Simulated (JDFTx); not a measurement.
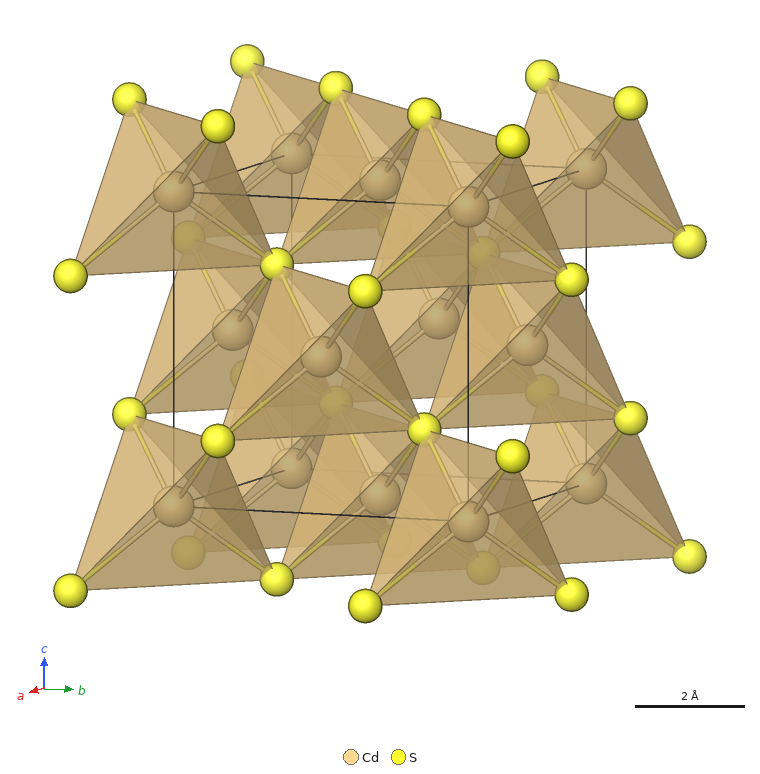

Fig. 1: The structure as given in the input (polyhedral view of the cell 4 times as large as that of the calculation, set on its symmetry axes, seen slightly off an axis; polyhedra are completed across the faces of the cell).

## Run report: CdS, band-structure run

CdS (F-43m, 2 atoms in the cell), computed with Kohn-Sham DFT of a periodic cell, PBEsol, PseudoDojo-SR-PBEsol-0.4.1-standard, no spin polarisation (JDFTx 1.7.0 (patched build)).

The structure derives from an entry of the Crystallography Open Database.

### The input
```
lattice \
    0.0000000000     2.9165000000     2.9165000000 \
    2.9165000000     0.0000000000     2.9165000000 \
    2.9165000000     2.9165000000     0.0000000000
latt-scale 1.889726124626 1.889726124626 1.889726124626
coords-type Lattice
ion Cd     0.0000000000     0.0000000000     0.0000000000 1
ion S      0.7500000000     0.7500000000     0.7500000000 1

ion-species pseudo/Cd.upf
ion-species pseudo/S.upf
elec-cutoff 51 408
elec-ex-corr gga-PBEsol
elec-smearing Fermi 0.0018374661
elec-n-bands 19
electronic-minimize nIterations 30 energyDiffThreshold 1e-06
davidson-band-ratio 1.3
forces-output-coords Cartesian
include path.kpoints
symmetries none
fix-electron-density run.$VAR

dump-name bands.$VAR
dump End Ecomponents EigStats BandEigs Kpoints Forces
```

### File path.kpoints
```
kpoint +0.0000000000 +0.0000000000 +0.0000000000 0.020000000000
kpoint +0.0714285714 +0.0000000000 +0.0714285714 0.020000000000
kpoint +0.1428571429 +0.0000000000 +0.1428571429 0.020000000000
kpoint +0.2142857143 +0.0000000000 +0.2142857143 0.020000000000
kpoint +0.2857142857 +0.0000000000 +0.2857142857 0.020000000000
kpoint +0.3571428571 +0.0000000000 +0.3571428571 0.020000000000
kpoint +0.4285714286 +0.0000000000 +0.4285714286 0.020000000000
kpoint +0.5000000000 +0.0000000000 +0.5000000000 0.020000000000
kpoint +0.5000000000 +0.0833333333 +0.5833333333 0.020000000000
kpoint +0.5000000000 +0.1666666667 +0.6666666667 0.020000000000
kpoint +0.5000000000 +0.2500000000 +0.7500000000 0.020000000000
kpoint +0.4375000000 +0.3125000000 +0.7500000000 0.020000000000
kpoint +0.3750000000 +0.3750000000 +0.7500000000 0.020000000000
kpoint +0.3281250000 +0.3281250000 +0.6562500000 0.020000000000
kpoint +0.2812500000 +0.2812500000 +0.5625000000 0.020000000000
kpoint +0.2343750000 +0.2343750000 +0.4687500000 0.020000000000
kpoint +0.1875000000 +0.1875000000 +0.3750000000 0.020000000000
kpoint +0.1406250000 +0.1406250000 +0.2812500000 0.020000000000
kpoint +0.0937500000 +0.0937500000 +0.1875000000 0.020000000000
kpoint +0.0468750000 +0.0468750000 +0.0937500000 0.020000000000
kpoint +0.0000000000 +0.0000000000 +0.0000000000 0.020000000000
kpoint +0.0833333333 +0.0833333333 +0.0833333333 0.020000000000
kpoint +0.1666666667 +0.1666666667 +0.1666666667 0.020000000000
kpoint +0.2500000000 +0.2500000000 +0.2500000000 0.020000000000
kpoint +0.3333333333 +0.3333333333 +0.3333333333 0.020000000000
kpoint +0.4166666667 +0.4166666667 +0.4166666667 0.020000000000
kpoint +0.5000000000 +0.5000000000 +0.5000000000 0.020000000000
kpoint +0.5250000000 +0.4500000000 +0.5250000000 0.020000000000
kpoint +0.5500000000 +0.4000000000 +0.5500000000 0.020000000000
kpoint +0.5750000000 +0.3500000000 +0.5750000000 0.020000000000
kpoint +0.6000000000 +0.3000000000 +0.6000000000 0.020000000000
kpoint +0.6250000000 +0.2500000000 +0.6250000000 0.020000000000
kpoint +0.5625000000 +0.2500000000 +0.6875000000 0.020000000000
kpoint +0.5000000000 +0.2500000000 +0.7500000000 0.020000000000
kpoint +0.5000000000 +0.2916666667 +0.7083333333 0.020000000000
kpoint +0.5000000000 +0.3333333333 +0.6666666667 0.020000000000
kpoint +0.5000000000 +0.3750000000 +0.6250000000 0.020000000000
kpoint +0.5000000000 +0.4166666667 +0.5833333333 0.020000000000
kpoint +0.5000000000 +0.4583333333 +0.5416666667 0.020000000000
kpoint +0.5000000000 +0.5000000000 +0.5000000000 0.020000000000
kpoint +0.4791666667 +0.4791666667 +0.5416666667 0.020000000000
kpoint +0.4583333333 +0.4583333333 +0.5833333333 0.020000000000
kpoint +0.4375000000 +0.4375000000 +0.6250000000 0.020000000000
kpoint +0.4166666667 +0.4166666667 +0.6666666667 0.020000000000
kpoint +0.3958333333 +0.3958333333 +0.7083333333 0.020000000000
kpoint +0.3750000000 +0.3750000000 +0.7500000000 0.020000000000
kpoint +0.6250000000 +0.2500000000 +0.6250000000 0.020000000000
kpoint +0.5833333333 +0.1666666667 +0.5833333333 0.020000000000
kpoint +0.5416666667 +0.0833333333 +0.5416666667 0.020000000000
kpoint +0.5000000000 +0.0000000000 +0.5000000000 0.020000000000
```

Run on 1 thread of Arm Neoverse V1, 24 GiB of memory available, shared host.

Launched with:
```bash
jdftx -c 1 -i bands.in -o bands.out
```

### Log
```
*************** JDFTx 1.7.0 (patched build) ***************

Input parsed successfully to the following command list (including defaults):
[... the input with its defaults ...]

---------- Initializing the Grid ----------
R =
[            0      5.51139      5.51139  ]
[      5.51139            0      5.51139  ]
[      5.51139      5.51139            0  ]
unit cell volume = 334.821
G =
[  -0.570019   0.570019   0.570019  ]
[   0.570019  -0.570019   0.570019  ]
[   0.570019   0.570019  -0.570019  ]
Minimum fftbox size, Smin = [  72  72  72  ]
Chosen fftbox size, S = [  72  72  72  ]

---------- Initializing tighter grid for wavefunction operations ----------
R =
[            0      5.51139      5.51139  ]
[      5.51139            0      5.51139  ]
[      5.51139      5.51139            0  ]
unit cell volume = 334.821
G =
[  -0.570019   0.570019   0.570019  ]
[   0.570019  -0.570019   0.570019  ]
[   0.570019   0.570019  -0.570019  ]
Minimum fftbox size, Smin = [  52  52  52  ]
Chosen fftbox size, S = [  54  54  54  ]

---------- Exchange Correlation functional ----------
Initalized PBEsol GGA exchange.
Initalized PBEsol GGA correlation.

---------- Setting up pseudopotentials ----------
Width of ionic core gaussian charges (only for fluid interactions / plotting) set to 0

Reading pseudopotential file 'pseudo/Cd.upf':
  'Cd' pseudopotential, 'PBESOL' functional
  Generated using ONCVPSP code by D. R. Hamann
  20 valence electrons, 4 orbitals, 6 projectors, 1001 radial grid points, with lMax = 2
    4S    l: 0   occupation:  2.0   eigenvalue: -3.888393
    4P    l: 1   occupation:  6.0   eigenvalue: -2.458287
    4D    l: 2   occupation: 10.0   eigenvalue: -0.431057
    5S    l: 0   occupation:  2.0   eigenvalue: -0.209481
  Core radius for overlap checks: 1.32 bohrs.

Reading pseudopotential file 'pseudo/S.upf':
  'S' pseudopotential, 'PBESOL' functional
  Generated using ONCVPSP code by D. R. Hamann
  6 valence electrons, 2 orbitals, 6 projectors, 1001 radial grid points, with lMax = 2
    3S    l: 0   occupation:  2.0   eigenvalue: -0.631879
    3P    l: 1   occupation:  4.0   eigenvalue: -0.256451
  Core radius for overlap checks: 1.58 bohrs.

Initialized 2 species with 2 total atoms.

Folded 50 k-points by 1x1x1 to 50 k-points.

---------- Setting up k-points, bands, fillings ----------
No reducable k-points.
Computing the number of bands and number of electrons
Calculating initial fillings.
nElectrons:  26.000000   nBands: 19   nStates: 50

----- Setting up reduced wavefunction bases (one per k-point) -----
average nbasis = 5825.140 , ideal nbasis = 5824.542

---------- Setting up ewald sum ----------
Optimum gaussian width for ewald sums = 2.503176 bohr.
Real space sum over 1331 unit cells with max indices [  5  5  5  ]
Reciprocal space sum over 2197 terms with max indices [  6  6  6  ]

---------- Allocating electronic variables ----------
Reading n from file 'run.n' ... done
Initializing wave functions:  linear combination of atomic orbitals
Note: number of bands (19) exceeds available atomic orbitals (14)

----------- Band structure minimization -------------
Minimization will be done independently for each quantum number.

---- Minimization of quantum number:     0  [ +0.0000000 +0.0000000 +0.0000000 ]  0.040000000 ----
BandDavidson: Iter:   0  Eband: -0.200462614861113
BandDavidson: Iter:   1  Eband: -0.231746427506891  dEband: -3.128381e-02
BandDavidson: Iter:   2  Eband: -0.239970123244535  dEband: -8.223696e-03
BandDavidson: Iter:   3  Eband: -0.241715376704086  dEband: -1.745253e-03
[... 793 lines of inner loops ...]
BandDavidson: Iter:  13  Eband: -0.240218015527748  dEband: -1.158420e-06
BandDavidson: Iter:  14  Eband: -0.240218804674894  dEband: -7.891471e-07
BandDavidson: Converged (dEband<1.000000e-06)
	FillingsUpdate:  mu: +0.272302760  nElectrons: 26.000000

Dumping 'bands.eigStats' ...
	eMin: -3.468036 at state 19 ( [ +0.046875 +0.046875 +0.093750 ] spin 0 )
	HOMO: +0.252612 at state 20 ( [ +0.000000 +0.000000 +0.000000 ] spin 0 )
	mu  : +0.272303
	LUMO: +0.289503 at state 0 ( [ +0.000000 +0.000000 +0.000000 ] spin 0 )
	eMax: +0.728422 at state 33 ( [ +0.500000 +0.250000 -0.250000 ] spin 0 )
	HOMO-LUMO gap: +0.036891
	Optical gap  : +0.036891 at state 0 ( [ +0.000000 +0.000000 +0.000000 ] spin 0 )
Done!
```

### Summary

- outcome: converged
- space group (tolerance 0.01 Å): F-43m (216)
- electrons treated: 26
- gap on the band path: 1.00 eV
- wall time: 85 s
- peak memory: 0.18 GiB
